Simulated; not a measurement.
# Relaxation around an O vacancy in TiO₂

An O vacancy in TiO₂, a crystal with space group I4₁/amd: charge state +1, in a supercell of 71 atoms whose total spin moment was set to 1 μB. The atoms were relaxed with r²SCAN.

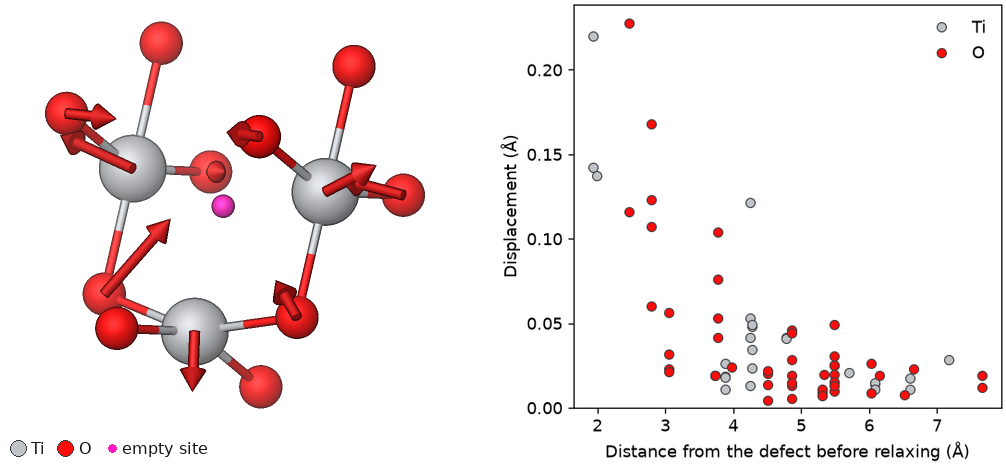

Left: the surroundings of the defect before relaxing, with arrows 7 times as long as the displacements. Right: how far each atom moves.

The nearest neighbours of the empty site are three Ti. Their distance from it grows from 1.95 to 2.11 Å on average. One O from farther out comes as near as that, 2.24 Å away. The largest displacement is 0.23 Å; beyond 4.2 Å, half the shortest distance between a defect and its periodic image, no atom moves by more than 0.13 Å.

Run time: 14 min on 4 threads of Arm Neoverse V2, shared host (relaxation of atoms, r2SCAN, spin-polarised, Ti24O47, 71 atoms, charge +1, k-mesh 1×1×1, cutoff 500 eV).
